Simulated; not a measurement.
# SiP₂H (doublet): correlated methods under varied settings

Aim: run SiP₂H (doublet) at one geometry under a spread of methods and options, and see what each costs and gives.

The runs use an electronic-structure code, Gaussian basis; the settings change from run to run.

13 further runs of the same task are left out: 4 that didn't finish, 9 set aside as unsound or not needed.

### 1 The geometry

The geometry is a PBE0/def2-TZVP stationary point (not a proven minimum).

4 atoms, charge 0, spin multiplicity 2.

Atoms are counted from 1 here; the program's logs count them from 0.

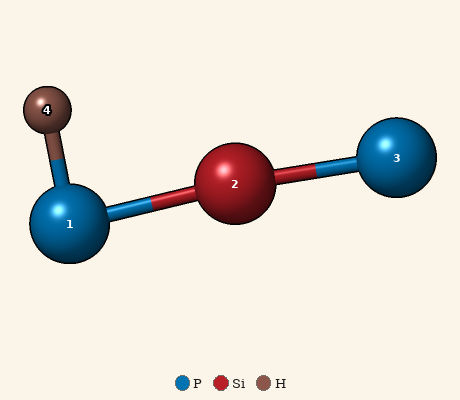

The structure; phosphorus blue, silicon red, hydrogen brown; atoms are numbered from 1 in the order of the file.

As a file:

```xyz
4
charge 0, multiplicity 2
P     0.0000   -0.4106    1.5463
Si    0.0000   -0.2862   -0.5493
P     0.0000   -0.3217   -2.5613
H     0.0000    1.0184    1.5643
```

### 2 CCSD(T) on UHF/cc-pVDZ

in.yaml

```yaml
crystal:
  periodic: [false, false, false]
  atoms:
    - {symbol: P, position_ang: [-0.000006, -0.410564, 1.546288]}
    - {symbol: Si, position_ang: [0.000029, -0.286152, -0.549294]}
    - {symbol: P, position_ang: [-0.000008, -0.321661, -2.561269]}
    - {symbol: H, position_ang: [-0.000015, 1.018377, 1.564274]}
basis:
  gaussian: {orbitals: cc-pVDZ}
magnetization: {spin_polarized: true, initial_magnetization: 1}
correlation: {method: ccsd_t, electrons: outside_noble_gas}
scf: {lower_state_search: off}
```

Launch:

```
dft run in.yaml --threads 1 --pin off --events-out ev --progress --plain --max-ram 2393MiB
```

Output, shortened:

```text
Functional definition: HF
  name "HF"
  cite "Fock, Z. Phys. 61, 126 (1930) doi:10.1007/BF01340294"
  parent pbe
[...]
614 factors; integrals over basis functions are off by at most 1.3e-3 eV
[...]
mean field -26420.35293597 eV, -970.9300620387 hartree, gradient 3.4e-6 eV, S^2 1.355337; 0 other end points of the search recorded, 0 dependent functions left out
15 core orbitals not correlated: weight in the atoms' cores, before any rotation towards them, 1.000 or more for the frozen orbitals, at most 0.000 for the correlated occupied ones
reference -26420.35293597 eV, -970.9300620387 hartree; 8, 7 occupied and 36, 37 virtual orbitals, 614 factors
second order -7.47498765 eV of doubles, -0.00000000 eV of singles
cycle   1  -8.22573323 eV  change   -7.5e-1 eV  update   1.2e-1
[...]
cycle  15  -8.96911213 eV  change    3.2e-6 eV  update   7.1e-6
perturbative correction -0.48603692 eV, -0.0178615272 hartree
Total energy: -26429.80808502 eV, -971.2775323573 hartree
Checks for a lower state left out: stability, starts, cluster_reference, orbital_swaps, neighbouring_geometries, increment
```

Wall time 2.4 s (1 thread of Arm Neoverse V1, shared host).

From the report: ⟨S²⟩ of the determinant 1.355 (pure doublet: 0.75); correlation -9.4551 eV; T1 0.061; largest double amplitude 0.11. The determinant is far from a pure spin state, so its energy mixes those of several spin states (harmless only where they are near-degenerate, as at dissociation).

### 3 BCCD(T)/cc-pVDZ

in.yaml, as its differences from that of step 2:

```diff
@@ -10,3 +10,4 @@
 magnetization: {spin_polarized: true, initial_magnetization: 1}
-correlation: {method: ccsd_t, electrons: outside_noble_gas}
-scf: {lower_state_search: off}
+hamiltonian: {xc: {name: PBE0}}
+correlation: {method: bccd_t, electrons: outside_noble_gas}
+scf: {lower_state_search: light}
```

Launched as before.

Output, shortened:

```text
Functional definition: PBE0
  name "PBE0"
  cite "Adamo & Barone, J. Chem. Phys. 110, 6158 (1999) doi:10.1063/1.478522"
  cite "Perdew, Burke & Ernzerhof, Phys. Rev. Lett. 77, 3865 (1996) doi:10.1103/PhysRevLett.77.3865"
  parent pbe
[...]
614 factors; integrals over basis functions are off by at most 1.3e-3 eV
[...]
mean field -26459.01450905 eV, -972.3508486435 hartree, gradient 1.3e-6 eV, S^2 0.807935; 5 other end points of the search recorded, 0 dependent functions left out
15 core orbitals not correlated: weight in the atoms' cores, before any rotation towards them, 1.000 or more for the frozen orbitals, at most 0.000 for the correlated occupied ones
reference -26419.65434701 eV, -970.9043893676 hartree; 8, 7 occupied and 36, 37 virtual orbitals, 614 factors
second order -8.74799159 eV of doubles, -0.28679805 eV of singles
cycle   1  -9.07020945 eV  change   -4.0e-2 eV  update   1.2e-1
[...]
cycle  17  -9.52369261 eV  change    3.2e-6 eV  update   1.1e-5
perturbative correction -0.56162646 eV, -0.0206393916 hartree
Total energy: -26429.73966607 eV, -971.2750180072 hartree
```

It took 9.5 s on 1 thread of Arm Neoverse V1, shared host.

From the report: ⟨S²⟩ of the determinant 0.808 (pure doublet: 0.75); correlation -10.0853 eV; largest double amplitude 0.10.

### 4 BCCD/6-31G

in.yaml

```yaml
crystal:
  periodic: [false, false, false]
  atoms:
    - {symbol: P, position_ang: [-0.000006, -0.410564, 1.546288]}
    - {symbol: Si, position_ang: [0.000029, -0.286152, -0.549294]}
    - {symbol: P, position_ang: [-0.000008, -0.321661, -2.561269]}
    - {symbol: H, position_ang: [-0.000015, 1.018377, 1.564274]}
basis:
  gaussian: {orbitals: 6-31G}
magnetization: {spin_polarized: false, initial_magnetization: 1}
hamiltonian: {xc: {name: r2SCAN}}
correlation: {method: bccd, electrons: valence, diis_vectors: 2}
```

The command is unchanged.

Output, shortened:

```text
Functional definition: r2SCAN
  name "r2SCAN"
  cite "Furness, Kaplan, Ning, Perdew & Sun, J. Phys. Chem. Lett. 11, 8208 (2020) doi:10.1021/acs.jpclett.0c02405"
  cite "Furness, Kaplan, Ning, Perdew & Sun, J. Phys. Chem. Lett. 11, 9248 (2020) doi:10.1021/acs.jpclett.0c03077"
  parent r2scan
[...]
452 factors; integrals over basis functions are off by at most 2.5e-4 eV
[...]
mean field -26463.90778458 eV, -972.5306732025 hartree, gradient 2.2e-6 eV, S^2 0.750000; 6 other end points of the search recorded, 0 dependent functions left out
unrestricted determinant -26416.47371581 eV, -970.7875033269 hartree, S^2 1.5625
15 core orbitals not correlated: weight in the atoms' cores, before any rotation towards them, 1.000 or more for the frozen orbitals, at most 0.000 for the correlated occupied ones
reference -26415.13573849 eV, -970.7383335673 hartree; 8, 7 occupied and 18, 19 virtual orbitals, 452 factors
second order -5.24595591 eV of doubles, -0.45309569 eV of singles
cycle   1  -5.40684703 eV  change    1.7e-1 eV  update   1.3e-1
[...]
cycle  22  -5.83033167 eV  change   -9.1e-6 eV  update   1.7e-5
WARN: the results are in doubt because among natural orbitals full CI differs from the method by -0.101 eV
Total energy: -26420.96607016 eV, -970.9525943042 hartree
In doubt: among natural orbitals full CI differs from the method by -0.101 eV
```

It took 8.5 s on 1 thread of Arm Neoverse V1, shared host.

From the report: correlation -5.8303 eV; largest double amplitude 0.14. The program marks this result as in doubt; its last lines say why.

### 5 CISD/cc-pVDZ

in.yaml, as its differences from that of step 4:

```diff
@@ -8,5 +8,5 @@
 basis:
-  gaussian: {orbitals: 6-31G}
+  gaussian: {orbitals: cc-pVDZ}
 magnetization: {spin_polarized: false, initial_magnetization: 1}
-hamiltonian: {xc: {name: r2SCAN}}
-correlation: {method: bccd, electrons: valence, diis_vectors: 2}
+correlation: {active_space: {ras: {orbitals: [7, 1, 36], electrons: 15, max_holes: 2, max_particles: 2}, fixed_orbitals: true}}
+accuracy: high
```

The command is unchanged.

Output:

```text
Functional definition: HF
  name "HF"
  cite "Fock, Z. Phys. 61, 126 (1930) doi:10.1007/BF01340294"
  parent pbe
  exchange = exact_x
  correlation = 0
1222 factors; integrals over basis functions are off by at most 3.6e-9 eV
mean field evaluation 1: about -26418.5397 eV, gradient 1.3e1 eV
mean field evaluation 2: about -26418.5702 eV, gradient 1.3e1 eV
mean field evaluation 4: about -26419.6031 eV, gradient 2.7e0 eV
mean field evaluation 8: about -26419.8837 eV, gradient 1.1e0 eV
mean field evaluation 16: about -26419.9233 eV, gradient 5.0e-4 eV
mean field evaluation 32: about -26419.8807 eV, gradient 7.3e-1 eV
mean field evaluation 64: about -26419.8862 eV, gradient 5.8e-1 eV
mean field -26419.92327246 eV, -970.9142721959 hartree, gradient 3.3e-8 eV, S^2 0.750000; 7 other end points of the search recorded, 0 dependent functions left out
reference -26419.92327246 eV, -970.9142721959 hartree; 23, 22 occupied and 36, 37 virtual orbitals, 1222 factors
state -26427.92756061 eV, -971.2084243598 hartree
Total energy: -26427.92756061 eV, -971.2084243598 hartree
```

Run time: 14 s. Hardware: 1 thread of Arm Neoverse V1, shared host.

From the report: 164,852 determinants.

### 6 The runs in one table

 † marks a result that the program doubts.

| level | correlated | functions | energy (eV) | time |
| --- | --- | --- | --- | --- |
| CCSD(T) on UHF/cc-pVDZ | outside noble gas | 59 | -26429.8081 | 2.4 s |
| BCCD(T)/cc-pVDZ (on PBE0 orbitals) | outside noble gas | 59 | -26429.7397 | 9.5 s |
| BCCD/6-31G (on r2SCAN orbitals) † | valence | 41 | -26420.9661 | 8.5 s |
| CISD/cc-pVDZ | outside noble gas | 59 | -26427.9276 | 14 s |

### 7 Summary of results

```
quantity                          value
    runs                              4
quickest  CCSD(T) on UHF/cc-pVDZ, 2.4 s
 slowest             CISD/cc-pVDZ, 14 s
```

Total energies in different bases, with other cores or another treatment of relativity can't be set against each other. CISD/cc-pVDZ took 6 times as long as CCSD(T) on UHF/cc-pVDZ; the jobs differ in more than the method.
